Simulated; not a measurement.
# Geometry relaxation of Ga₁₆TeO₂₃ (part 1 of 3)

System: Ga₁₆TeO₂₃ (defect cell, 40 atoms in the cell).
Method: DFT PBE, scalar-relativistic, plane waves, PAW, no spin polarisation.

The structure derives from a Materials Project entry. It belongs to a series of runs on one base structure; here: Te_O, charge +0, atoms relaxed at the host's cell.

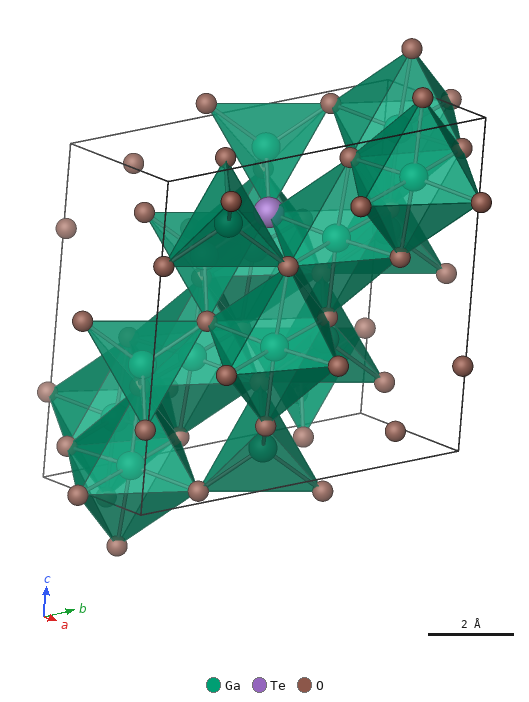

Fig. 1: The starting structure (polyhedral view of the cell of the calculation, seen slightly off an axis; polyhedra are completed across the faces of the cell).

## Key numbers

| quantity | value |
| --- | --- |
| outcome | converged |
| electrons treated | 362 |
| free energy | −80567.9344 eV |
| Fermi energy | 10.630 eV |
| gap on the k-point mesh | 1.52 eV |
| final volume | 438.55 Å³ |
| largest force (length of the vector) at the end | 0.023 eV/Å |
| hardware | 8 threads of Arm Neoverse V1, 24 GiB of memory available, shared host |
| wall time | 2.4 min (CPU time 19 min) |
| peak memory | 2.2 GiB |

## Input file
```yaml
crystal:
  lattice:
    - [-4.8290928649, -1.5416333701, -5.7151521778]
    - [-6.2270640138, 4.6249001104, -0.0062293264]
    - [1.397971149, 6.1665334805, -5.7089228514]
  atoms:
    - { symbol: Ga, position: [0.6509655799, 0.6660407054, 0.6632108659] }
    - { symbol: Ga, position: [0.9009655799, 0.4160407054, 0.4132108659] }
    - { symbol: Ga, position: [0.1509655799, 0.1660407054, 0.1632108659] }
    - { symbol: Ga, position: [0.4009655799, 0.9160407054, 0.9132108659] }
    - { symbol: Ga, position: [0.5990344201, 0.0839592946, 0.0867891341] }
    - { symbol: Ga, position: [0.8490344201, 0.8339592946, 0.8367891341] }
    - { symbol: Ga, position: [0.0990344201, 0.5839592946, 0.5867891341] }
    - { symbol: Ga, position: [0.3490344201, 0.3339592946, 0.3367891341] }
    - { symbol: Ga, position: [0.4648084014, 0.7150436809, 0.3299193397] }
    - { symbol: Ga, position: [0.7148084014, 0.4650436809, 0.0799193397] }
    - { symbol: Ga, position: [0.9648084014, 0.2150436809, 0.8299193397] }
    - { symbol: Ga, position: [0.2148084014, 0.9650436809, 0.5799193397] }
    - { symbol: Ga, position: [0.7851915986, 0.0349563191, 0.4200806603] }
    - { symbol: Ga, position: [0.0351915986, 0.7849563191, 0.1700806603] }
    - { symbol: Ga, position: [0.2851915986, 0.5349563191, 0.9200806603] }
    - { symbol: Ga, position: [0.5351915986, 0.2849563191, 0.6700806603] }
    - { symbol: Te, position: [0.5003632193, 0.4916869295, 0.7563256077] }
    - { symbol: O, position: [0.7503632193, 0.2416869295, 0.5063256077] }
    - { symbol: O, position: [0.0003632193, 0.9916869295, 0.2563256077] }
    - { symbol: O, position: [0.2503632193, 0.7416869295, 0.0063256077] }
    - { symbol: O, position: [0.7496367807, 0.2583130705, 0.9936743923] }
    - { symbol: O, position: [0.9996367807, 0.0083130705, 0.7436743923] }
    - { symbol: O, position: [0.2496367807, 0.7583130705, 0.4936743923] }
    - { symbol: O, position: [0.4996367807, 0.5083130705, 0.2436743923] }
    - { symbol: O, position: [0.412440262, 0.9349517816, 0.1518962293] }
    - { symbol: O, position: [0.662440262, 0.6849517816, 0.9018962293] }
    - { symbol: O, position: [0.912440262, 0.4349517816, 0.6518962293] }
    - { symbol: O, position: [0.162440262, 0.1849517816, 0.4018962293] }
    - { symbol: O, position: [0.837559738, 0.8150482184, 0.5981037707] }
    - { symbol: O, position: [0.087559738, 0.5650482184, 0.3481037707] }
    - { symbol: O, position: [0.337559738, 0.3150482184, 0.0981037707] }
    - { symbol: O, position: [0.587559738, 0.0650482184, 0.8481037707] }
    - { symbol: O, position: [0.0727681928, 0.6002147927, 0.8180309537] }
    - { symbol: O, position: [0.3227681928, 0.3502147927, 0.5680309537] }
    - { symbol: O, position: [0.5727681928, 0.1002147927, 0.3180309537] }
    - { symbol: O, position: [0.8227681928, 0.8502147927, 0.0680309537] }
    - { symbol: O, position: [0.1772318072, 0.1497852073, 0.9319690463] }
    - { symbol: O, position: [0.4272318072, 0.8997852073, 0.6819690463] }
    - { symbol: O, position: [0.6772318072, 0.6497852073, 0.4319690463] }
    - { symbol: O, position: [0.9272318072, 0.3997852073, 0.1819690463] }
  host:
    lattice:
      - [6.2270640138, -1.5416333701, 0.0062293264]
      - [6.2270640138, 1.5416333701, 0.0062293264]
      - [-1.397971149, 0.0, 5.7089228514]
    atoms:
      - { symbol: Ga, position: [0.3414968574, 0.3414968574, 0.6858235542] }
      - { symbol: Ga, position: [0.6585031426, 0.6585031426, 0.3141764458] }
      - { symbol: Ga, position: [0.9100739588, 0.9100739588, 0.2052722589] }
      - { symbol: Ga, position: [0.0899260412, 0.0899260412, 0.7947277411] }
      - { symbol: O, position: [0.5039749256, 0.5039749256, 0.743311173] }
      - { symbol: O, position: [0.4960250744, 0.4960250744, 0.256688827] }
      - { symbol: O, position: [0.8263039782, 0.8263039782, 0.4356635088] }
      - { symbol: O, position: [0.1736960218, 0.1736960218, 0.5643364912] }
      - { symbol: O, position: [0.1635085073, 0.1635085073, 0.1092008536] }
      - { symbol: O, position: [0.8364914927, 0.8364914927, 0.8907991464] }
basis:
  ecutwfc: 420
  xc_grid: 2
kpoints:
  mp_grid: { grid: [2, 2, 2], shift: [0.5, 0.5, 0.5] }
hamiltonian:
  xc: pbe
scf:
  occupations: { method: gaussian, width: 0.02 }
output:
  forces: true
  stress: false
  eigenvalues: true
  charged_corrections: { defect_position: [0.50036322, 0.49168693, 0.75632561] }
relax:
  adjacent_minimum: "off"
  f_tol: 0.03
  max_steps: 40
```

Run as:
```bash
dft run input.yaml --threads 8 --pin off --max-ram 16384MiB --backend cpu --events-out ev --progress --plain --runs-dir out
```

## The program's output
```
Engine: dft, aarch64-unknown-linux-gnu
Pseudopotentials: kind: paw
Pseudopotential: Ga, paw, valence charge 13, recommended cutoff 420 eV (normal), Ga.paw
Pseudopotential: Te, paw, valence charge 16, recommended cutoff 420 eV (normal), Te.paw
Pseudopotential: O, paw, valence charge 6, recommended cutoff 420 eV (normal), O.paw
Functional definition: PBE
  parameter kappa = 0.804
  parameter beta = 0.06672455060314922
  exchange = pbe_x(kappa = kappa, mu = beta*pi^2/3)
  correlation = pbe_c(beta = beta)
Crystal: 40 atoms, lattice volume = 438.546 Å³
Basis set: ecut = 420 eV, 8573 PW (Γ), exchange–correlation on 108×108×120 points (8 copies of the dense FFT grid, shifted against one another)
Bands: 221, of which v1, the nominal top of the filled ones, is band 181 counted from 1 (180 counted from 0)
Symmetry: 1 space group operations
Space group: P1 (ITA 1), of the structure as read, at distance tolerance 7.6e-5 Å
k-points: 4 of 8 (time reversal used)
Non-local potential: Ga, projectors of the file, l = 0: 2, l = 1: 2, l = 2: 3, l = 3: 1
Non-local potential: Te, projectors of the file, l = 0: 2, l = 1: 2, l = 2: 2, l = 3: 2
Non-local potential: O, projectors of the file, l = 0: 2, l = 1: 2, l = 2: 1
PAW form: soft (Blöchl's): semilocal exchange-correlation on the pseudo side does not see the compensation charge
PAW one-centre angular grid: Ga, 590 points (default); XC on 64 Gauss nodes
PAW one-centre angular grid: Te, 590 points (default); XC on 64 Gauss nodes
PAW one-centre angular grid: O, 110 points (default); XC on 64 Gauss nodes
Initial density: superposition of atomic densities (neutral atoms: chi_scale 0, normalization atom), corrected by the library's trained network
Initial wavefunctions: pseudopotential atomic-orbital guess
Functional: x = pbe(κ = 0.804, μ = 0.2195149727645171), c = pbe(β = 0.06672455060314922)
SCF iter   1: F=—  HF=-80555.559125 eV  |F-HF|=—  |Δ(HF+E_count)|=         —  Δρ=5.00e-3  dr2=1.74e-1  ethr=1.77e-3  ⟨swp⟩=6.0  Hψ=3683  notcnv=0  defer=42
preconditioner: auto → Resta (q_TF=auto, 2.642 Å⁻¹)  ε∞=4.6  [insulator: Δε(μ)=1.831 eV  Ē_g=17.449 eV  σ=0.020 eV  W_gap=1.00  n_scr=138 (ndim 8)  ℏωp=33.3 eV  f_vac=0.019  D(μ)=0.00/eV (n_scr^D=0)  ε∞_Penn≈4.6]
SCF iter   2: F=—  HF=-80555.524299 eV  |F-HF|=—  |Δ(HF+E_count)|=   3.48e-2  Δρ=2.52e-3  dr2=4.28e-2  ethr=4.79e-5  ⟨swp⟩=3.0  Hψ=1679  notcnv=0  defer=129
SCF iter   3: F=—  HF=-80555.514355 eV  |F-HF|=—  |Δ(HF+E_count)|=   9.94e-3  Δρ=1.19e-3  dr2=9.93e-3  ethr=1.18e-5  ⟨swp⟩=2.8  Hψ=1422  notcnv=0  defer=129
SCF iter   4: F=—  HF=-80555.512254 eV  |F-HF|=—  |Δ(HF+E_count)|=   2.10e-3  Δρ=3.70e-4  dr2=5.38e-4  ethr=2.74e-6  ⟨swp⟩=2.0  Hψ=1496  notcnv=0  defer=129
SCF iter   5: F=—  HF=-80555.512235 eV  |F-HF|=—  |Δ(HF+E_count)|=   1.92e-5  Δρ=2.02e-4  dr2=1.48e-4  ethr=1.49e-7  ⟨swp⟩=2.0  Hψ=1490  notcnv=0  defer=129
SCF iter   6: F=-80555.512206 eV  HF=-80555.512209 eV  |F-HF|=2.20e-6  |Δ(HF+E_count)|=   2.60e-5  Δρ=4.92e-5  dr2=1.14e-5  ethr=6.22e-9  ⟨swp⟩=11.2  Hψ=5642  notcnv=0
SCF 1 converged in 6 iterations: F = -80555.512206 eV  dr2 = 1.14e-5
  greatest PAW one-centre occupation: 1.002 electrons in one spin orbital (limit 2), on the Te atom at site 16 (counted from 0), in its partial waves of l = 2
relax step   1: F+E_penalty+E_count = -80555.51220643 eV  Δ(F+E_penalty+E_count) = +0.000e0 eV  max|allowed force component| = 1.878e1 eV/Å  Δτ_max = 0.0000 Å  (6 SCF iters, dr2 threshold 2.25e-5 eV, accepted)
Initial density: handed on by an earlier stage of this run
Initial wavefunctions: those handed on with the density
iter 1 solved again at ethr=2.27e-4 eV; its pass at ethr=3.10e-3 eV (dr2=8.21e-1 eV) is discarded
SCF iter   1: F=—  HF=-80563.766188 eV  |F-HF|=—  |Δ(HF+E_count)|=         —  Δρ=2.02e-2  dr2=8.32e-1  ethr=2.27e-4  ⟨swp⟩=1.0  Hψ=3162  notcnv=0  defer=133
preconditioner: auto → Resta (q_TF=auto, 2.642 Å⁻¹)  ε∞=4.6  [insulator: Δε(μ)=1.114 eV  Ē_g=17.474 eV  σ=0.020 eV  W_gap=1.00  n_scr=138 (ndim 8)  ℏωp=33.3 eV  f_vac=0.016  D(μ)=0.00/eV (n_scr^D=0)  ε∞_Penn≈4.6]
SCF iter   2: F=—  HF=-80563.528469 eV  |F-HF|=—  |Δ(HF+E_count)|=   2.38e-1  Δρ=9.30e-3  dr2=1.69e-1  ethr=2.27e-4  ⟨swp⟩=2.2  Hψ=1503  notcnv=0  defer=133
SCF iter   3: F=—  HF=-80563.478741 eV  |F-HF|=—  |Δ(HF+E_count)|=   4.97e-2  Δρ=1.89e-3  dr2=1.10e-2  ethr=4.65e-5  ⟨swp⟩=3.0  Hψ=1411  notcnv=0  defer=133
SCF iter   4: F=—  HF=-80563.473907 eV  |F-HF|=—  |Δ(HF+E_count)|=   4.83e-3  Δρ=5.78e-4  dr2=1.06e-3  ethr=3.03e-6  ⟨swp⟩=2.0  Hψ=1666  notcnv=0  defer=133
SCF iter   5: F=—  HF=-80563.475365 eV  |F-HF|=—  |Δ(HF+E_count)|=   1.46e-3  Δρ=2.80e-4  dr2=2.87e-4  ethr=2.92e-7  ⟨swp⟩=2.0  Hψ=1463  notcnv=0  defer=133
SCF iter   6: F=—  HF=-80563.475311 eV  |F-HF|=—  |Δ(HF+E_count)|=   5.41e-5  Δρ=1.08e-4  dr2=4.48e-5  ethr=2.76e-8  ⟨swp⟩=11.0  Hψ=4678  notcnv=0
SCF iter   7: F=-80563.475307 eV  HF=-80563.475307 eV  |F-HF|=2.70e-7  |Δ(HF+E_count)|=   3.44e-6  Δρ=3.43e-5  dr2=6.09e-6  ethr=1.24e-8  ⟨swp⟩=5.2  Hψ=2813  notcnv=0
SCF 2 converged in 7 iterations: F = -80563.475307 eV  dr2 = 6.09e-6
[... from here on the iterations of each SCF are left out, up to the last one ...]
relax step   2: F+E_penalty+E_count = -80563.47530683 eV  Δ(F+E_penalty+E_count) = -7.963e0 eV  max|allowed force component| = 8.421e0 eV/Å  Δτ_max = 0.1949 Å  (7 SCF iters, dr2 threshold 1.00e-4 eV, accepted)
preconditioner: auto → Resta (q_TF=auto, 2.642 Å⁻¹)  ε∞=4.7  [insulator: Δε(μ)=1.112 eV  Ē_g=17.380 eV  σ=0.020 eV  W_gap=1.00  n_scr=138 (ndim 8)  ℏωp=33.3 eV  f_vac=0.012  D(μ)=0.00/eV (n_scr^D=0)  ε∞_Penn≈4.7]
SCF 3 converged in 7 iterations: F = -80566.799690 eV  dr2 = 5.98e-6
relax step   3: F+E_penalty+E_count = -80566.79969049 eV  Δ(F+E_penalty+E_count) = -3.324e0 eV  max|allowed force component| = 2.248e0 eV/Å  Δτ_max = 0.1882 Å  (7 SCF iters, dr2 threshold 1.00e-4 eV, accepted)
preconditioner: auto → Resta (q_TF=auto, 2.642 Å⁻¹)  ε∞=4.7  [insulator: Δε(μ)=1.136 eV  Ē_g=17.299 eV  σ=0.020 eV  W_gap=1.00  n_scr=138 (ndim 8)  ℏωp=33.3 eV  f_vac=0.010  D(μ)=0.00/eV (n_scr^D=0)  ε∞_Penn≈4.7]
SCF 4 converged in 6 iterations: F = -80567.395219 eV  dr2 = 2.07e-5
relax step   4: F+E_penalty+E_count = -80567.39521923 eV  Δ(F+E_penalty+E_count) = -5.955e-1 eV  max|allowed force component| = 8.053e-1 eV/Å  Δτ_max = 0.1216 Å  (6 SCF iters, dr2 threshold 1.00e-4 eV, accepted)
preconditioner: auto → Resta (q_TF=auto, 2.642 Å⁻¹)  ε∞=4.7  [insulator: Δε(μ)=1.401 eV  Ē_g=17.265 eV  σ=0.020 eV  W_gap=1.00  n_scr=138 (ndim 8)  ℏωp=33.3 eV  f_vac=0.009  D(μ)=0.00/eV (n_scr^D=0)  ε∞_Penn≈4.7]
SCF 5 converged in 6 iterations: F = -80567.664122 eV  dr2 = 2.94e-5
relax step   5: F+E_penalty+E_count = -80567.66412247 eV  Δ(F+E_penalty+E_count) = -2.689e-1 eV  max|allowed force component| = 4.699e-1 eV/Å  Δτ_max = 0.2000 Å  (6 SCF iters, dr2 threshold 4.62e-5 eV, accepted)
preconditioner: auto → Resta (q_TF=auto, 2.642 Å⁻¹)  ε∞=4.7  [insulator: Δε(μ)=1.507 eV  Ē_g=17.238 eV  σ=0.020 eV  W_gap=1.00  n_scr=138 (ndim 8)  ℏωp=33.3 eV  f_vac=0.009  D(μ)=0.00/eV (n_scr^D=0)  ε∞_Penn≈4.7]
SCF 6 converged in 6 iterations: F = -80567.768920 eV  dr2 = 8.03e-6
relax step   6: F+E_penalty+E_count = -80567.76892012 eV  Δ(F+E_penalty+E_count) = -1.048e-1 eV  max|allowed force component| = 4.477e-1 eV/Å  Δτ_max = 0.1954 Å  (6 SCF iters, dr2 threshold 2.83e-5 eV, accepted)
preconditioner: auto → Resta (q_TF=auto, 2.642 Å⁻¹)  ε∞=4.7  [insulator: Δε(μ)=1.609 eV  Ē_g=17.281 eV  σ=0.020 eV  W_gap=1.00  n_scr=138 (ndim 8)  ℏωp=33.3 eV  f_vac=0.009  D(μ)=0.00/eV (n_scr^D=0)  ε∞_Penn≈4.7]
SCF 7 converged in 6 iterations: F = -80567.884351 eV  dr2 = 3.64e-5
relax step   7: F+E_penalty+E_count = -80567.88435144 eV  Δ(F+E_penalty+E_count) = -1.154e-1 eV  max|allowed force component| = 3.642e-1 eV/Å  Δτ_max = 0.2000 Å  (6 SCF iters, dr2 threshold 6.83e-5 eV, accepted)
preconditioner: auto → Resta (q_TF=auto, 2.642 Å⁻¹)  ε∞=4.7  [insulator: Δε(μ)=1.506 eV  Ē_g=17.238 eV  σ=0.020 eV  W_gap=1.00  n_scr=138 (ndim 8)  ℏωp=33.3 eV  f_vac=0.009  D(μ)=0.00/eV (n_scr^D=0)  ε∞_Penn≈4.7]
SCF 8 converged in 6 iterations: F = -80567.911687 eV  dr2 = 2.39e-6
relax step   8: F+E_penalty+E_count = -80567.91168686 eV  Δ(F+E_penalty+E_count) = -2.734e-2 eV  max|allowed force component| = 3.049e-1 eV/Å  Δτ_max = 0.0956 Å  (6 SCF iters, dr2 threshold 8.78e-5 eV, accepted)
preconditioner: auto → Resta (q_TF=auto, 2.642 Å⁻¹)  ε∞=4.7  [insulator: Δε(μ)=1.507 eV  Ē_g=17.236 eV  σ=0.020 eV  W_gap=1.00  n_scr=138 (ndim 8)  ℏωp=33.3 eV  f_vac=0.009  D(μ)=0.00/eV (n_scr^D=0)  ε∞_Penn≈4.7]
SCF 9 converged in 6 iterations: F = -80567.933729 eV  dr2 = 7.86e-7
relax step   9: F+E_penalty+E_count = -80567.93372906 eV  Δ(F+E_penalty+E_count) = -2.204e-2 eV  max|allowed force component| = 4.827e-2 eV/Å  Δτ_max = 0.0356 Å  (6 SCF iters, dr2 threshold 6.15e-5 eV, accepted)
preconditioner: auto → Resta (q_TF=auto, 2.642 Å⁻¹)  ε∞=4.7  [insulator: Δε(μ)=1.507 eV  Ē_g=17.230 eV  σ=0.020 eV  W_gap=1.00  n_scr=138 (ndim 8)  ℏωp=33.3 eV  f_vac=0.009  D(μ)=0.00/eV (n_scr^D=0)  ε∞_Penn≈4.7]
SCF 10 converged in 6 iterations: F = -80567.933729 eV  dr2 = 2.82e-11
relax step  10: F+E_penalty+E_count = -80567.93372933 eV  Δ(F+E_penalty+E_count) = -2.751e-7 eV  max|allowed force component| = 4.877e-2 eV/Å  Δτ_max = 0.0000 Å  (6 SCF iters, accepted)
SCF iter   1: F=—  HF=-80567.934673 eV  |F-HF|=—  |Δ(HF+E_count)|=         —  Δρ=1.60e-3  dr2=3.27e-3  ethr=1.18e-5  ⟨swp⟩=3.0  Hψ=1795  notcnv=0  defer=134
preconditioner: auto → Resta (q_TF=auto, 2.642 Å⁻¹)  ε∞=4.7  [insulator: Δε(μ)=1.520 eV  Ē_g=17.231 eV  σ=0.020 eV  W_gap=1.00  n_scr=138 (ndim 8)  ℏωp=33.3 eV  f_vac=0.009  D(μ)=0.00/eV (n_scr^D=0)  ε∞_Penn≈4.7]
SCF iter   2: F=—  HF=-80567.934043 eV  |F-HF|=—  |Δ(HF+E_count)|=   6.31e-4  Δρ=7.87e-4  dr2=8.17e-4  ethr=9.02e-7  ⟨swp⟩=2.0  Hψ=1055  notcnv=0  defer=134
SCF iter   3: F=—  HF=-80567.933975 eV  |F-HF|=—  |Δ(HF+E_count)|=   6.78e-5  Δρ=7.48e-5  dr2=2.50e-5  ethr=2.26e-7  ⟨swp⟩=2.0  Hψ=1356  notcnv=0  defer=134
SCF iter   4: F=—  HF=-80567.934428 eV  |F-HF|=—  |Δ(HF+E_count)|=   4.53e-4  Δρ=3.04e-5  dr2=3.04e-6  ethr=6.91e-9  ⟨swp⟩=2.0  Hψ=1375  notcnv=0  defer=134
SCF iter   5: F=—  HF=-80567.934426 eV  |F-HF|=—  |Δ(HF+E_count)|=   1.89e-6  Δρ=1.15e-5  dr2=5.55e-7  ethr=8.41e-10  ⟨swp⟩=2.0  Hψ=1443  notcnv=0  defer=134
SCF iter   6: F=-80567.934426 eV  HF=-80567.934426 eV  |F-HF|=1.49e-8  |Δ(HF+E_count)|=   2.24e-7  Δρ=3.93e-6  dr2=9.78e-8  ethr=2.76e-11  ⟨swp⟩=9.0  Hψ=4125  notcnv=0
SCF 11 converged in 6 iterations: F = -80567.934426 eV  dr2 = 9.78e-8
relax step  11: F+E_penalty+E_count = -80567.93442628 eV  Δ(F+E_penalty+E_count) = -6.969e-4 eV  max|allowed force component| = 1.668e-2 eV/Å  Δτ_max = 0.0130 Å  (6 SCF iters, accepted)
```

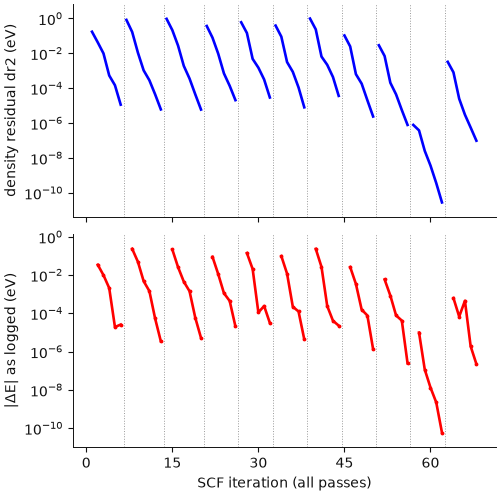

Fig. 2: Convergence of the self-consistent field: density residual dr2 and size of the energy change against the SCF iteration. The dotted lines part the SCF passes of the relaxation: geometry steps, rejected trials and re-solves on a re-selected basis. The 11 passes take 6 to 7 iterations each, 68 in all.
